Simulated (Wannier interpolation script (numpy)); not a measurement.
# Hall conductivity of ferromagnetic FePt

Tetraferroplatinum (FePt), tetragonal, space group P4/mmm (No. 123), with a = 2.724 Å and c = 3.720 Å. The ferromagnetic state has a spin moment of 3.34 μB a primitive cell. Bands with spin–orbit coupling from PBE in Quantum ESPRESSO were turned into Wannier functions on 4 × 4 × 3 k-points and interpolated to 116 × 116 × 87 for the sum, with Fermi occupations at 300 K. Moments lie along the c axis. Positive values count along the magnetisation (the majority spins point the other way).

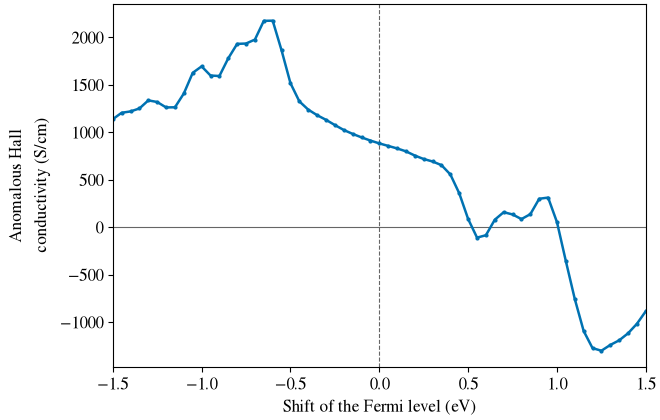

The anomalous Hall conductivity of the neutral crystal, at zero shift, is 882 S/cm. Within 0.1 eV to either side it lies between 829 and 946 S/cm. The sign changes at about +0.50, +0.65 and +1.00 eV. The curve lies farthest from zero at −0.60 eV, with 2180 S/cm. Other potentials or Wannier functions can move such values by a tenth or more. Small kinks in the curve can come from the finite mesh. The horizontal axis shifts the Fermi level through fixed bands, a rough stand-in for doping or alloying. What impurities add to the effect isn't part of this sum.

Values given without a source come from calculations.

Wall times in the study that this comes from, which may hold more runs than are used here (PBE, spin-orbit, FePt, 2 atoms, cutoff 925.2 eV), on shared hosts:

| program | run | k-mesh | hardware | wall time |
| --- | --- | --- | --- | --- |
| Quantum ESPRESSO's pw.x | SCF | 6×6×5 | 8 MPI ranks of Arm Neoverse V2 | 17 s |
| Quantum ESPRESSO's pw.x | states at fixed density | 4×4×3 | 8 MPI ranks of Arm Neoverse V2 | 31 s |
| Wannier interpolation script | sums over meshes up to 116×116×87 | 4×4×3 | 8 threads of Arm Neoverse V2 | 64 s |

Each time is that of one step. Some steps read the files of earlier runs, which need not all be listed here.
